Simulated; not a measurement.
# Where the states of a LiPb(100) film live

A film of LiPb (space group R3̄m) with (100) faces that both end in Pb, which leaves the slab with another make-up than the crystal, 7 atomic planes thick (a = 3.542 Å in the plane). Left: states weighed by their share in the top layers of the slab and the vacuum above. Right: by their share in a slice in the middle. Calculated with the PBEsol functional (a plane-wave cutoff of 420 eV and 10 × 10 × 1 k-points). Zero is the Fermi level.

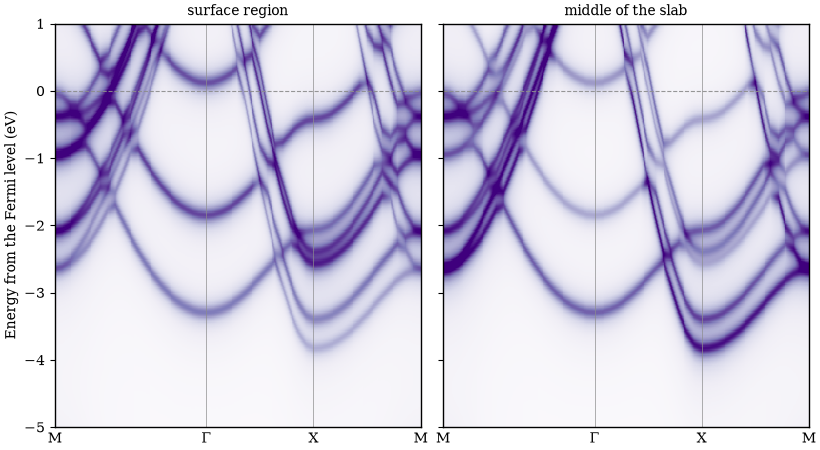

Some levels at the labelled points lean to the surface, such as the one at −2.58 eV at X with 86 % in the outer regions and 14 % in the middle one.

| point | energy (eV) | weight in the two outer regions (%) | weight in the middle region (%) |
| --- | --- | --- | --- |
| X | −2.58 | 86 | 14 |
| Γ | −1.85 | 79 | 20 |
| X | −0.42 | 78 | 22 |

In a film of 7 planes a surface state's tails reach the middle, and a standing wave with a node there has little weight in it, so the two are hard to tell apart. For comparison, half of all levels shown have more than 60 % of their weight in the outer regions and more than 38 % in the middle one.

For this picture levels are drawn 180 meV wide (full width at half height), and joined by number between the computed points, so a crossing can look like a narrow gap; dark means much weight. Each panel has its own colour scale. Whether LiPb takes this crystal structure at room conditions isn't tested here. Spin–orbit coupling is left out. It splits the 6p states of Pb by over 1 eV, so the real states there look different.

Cost of the run (SCF, states at listed k-points, fields at the nuclei and DOS, PBEsol, Li3Pb4, 7 atoms, k-mesh 10×10×1, cutoff 420 eV): 21 s of wall time on 4 threads of AMD EPYC 7R43 (Zen 3), shared host.
